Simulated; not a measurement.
**Single-point calculation of Si2H4OF2**

- system: Si2H4OF2
- method: RKS PBE-QIDH (frozen core)/def2-TZVPP

The geometry comes from this level: PBE0-D4/def2-TZVP.

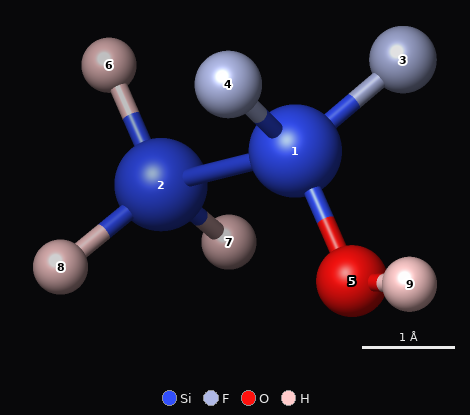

*The structure as given in the input (ball-and-stick view, seen at a tilt; atoms are numbered from 1 in the order of the input).*

Bond lengths as drawn: F–Si 1.59 Å, H–O 0.96 Å, H–Si 1.48 to 1.49 Å, O–Si 1.62 Å and Si–Si 2.33 Å.

**Results in brief**

- outcome: converged
- total energy: −23290.8173 eV
- mean-field energy: −23280.9348 eV
- SCF solution under orbital rotations: stable
- hardware: 4 CPU threads, shared host
- wall time: 3.3 s (CPU time 12 s)
- peak memory: 0.81 GiB

**Input file**
```yaml
crystal:
  periodic: [false, false, false]
  atoms:
    - {symbol: Si, position_ang: [-0.965442, 0.077736, -0.989379]}
    - {symbol: Si, position_ang: [1.052797, -0.833484, -1.708072]}
    - {symbol: F, position_ang: [-2.196010, -0.853262, -1.381464]}
    - {symbol: F, position_ang: [-1.028532, 0.170771, 0.598745]}
    - {symbol: O, position_ang: [-1.151790, 1.550383, -1.641072]}
    - {symbol: H, position_ang: [1.220698, -2.179552, -1.103695]}
    - {symbol: H, position_ang: [1.039374, -0.948316, -3.188274]}
    - {symbol: H, position_ang: [2.168416, 0.048568, -1.281778]}
    - {symbol: H, position_ang: [-1.934184, 2.071759, -1.449983]}
basis:
  gaussian: {orbitals: def2-TZVPP}
hamiltonian: {xc: {name: PBE-QIDH}}
```

Launched with:
```bash
dft run in.yaml --threads 4 --pin off --events-out ev --progress --plain --max-ram 46080MiB --backend cpu
```

**Log**
```
Functional definition: PBE-QIDH
  name "PBE-QIDH"
  cite "Brémond, Sancho-García, Pérez-Jiménez & Adamo, J. Chem. Phys. 141, 031101 (2014) doi:10.1063/1.4890314"
  cite "Perdew, Burke & Ernzerhof, Phys. Rev. Lett. 77, 3865 (1996) doi:10.1103/PhysRevLett.77.3865"
  parameter a = 3^(-1/3)
  parameter c = 1/3
  exchange = (1 - a)*pbe_x + a*exact_x
  correlation = (1 - c)*pbe_c + c*(mp2_os + mp2_ss)
1412 factors; integrals over basis functions are off by at most 9.8e-4 eV
mean field evaluation 1: about -23276.4924 eV, gradient 5.2e1 eV
mean field evaluation 2: about -23276.6675 eV, gradient 5.2e1 eV
mean field evaluation 4: about -23280.8995 eV, gradient 2.1e0 eV
mean field evaluation 8: about -23280.9346 eV, gradient 3.0e-1 eV
mean field evaluation 16: about -23280.9348 eV, gradient 2.2e-5 eV
mean field -23280.93475748 eV, -855.5585719529 hartree, gradient 7.4e-7 eV, S^2 0.000000; 0 other end points of the search recorded, 0 dependent functions left out
13 core orbitals not correlated: weight in the atoms' cores, before any rotation towards them, 1.000 or more for the frozen orbitals, at most 0.000 for the correlated occupied ones
reference -23280.93476991 eV, -855.5585724098 hartree; 16, 16 occupied and 204, 204 virtual orbitals, 1412 factors
second order -29.64759835 eV of doubles, -0.00000000 eV of singles
Total energy: -23290.81730269 eV, -855.9217487909 hartree
```

Hardware used: 4 threads of AMD EPYC 7R13. The machine was shared with other jobs. The program was a development build.
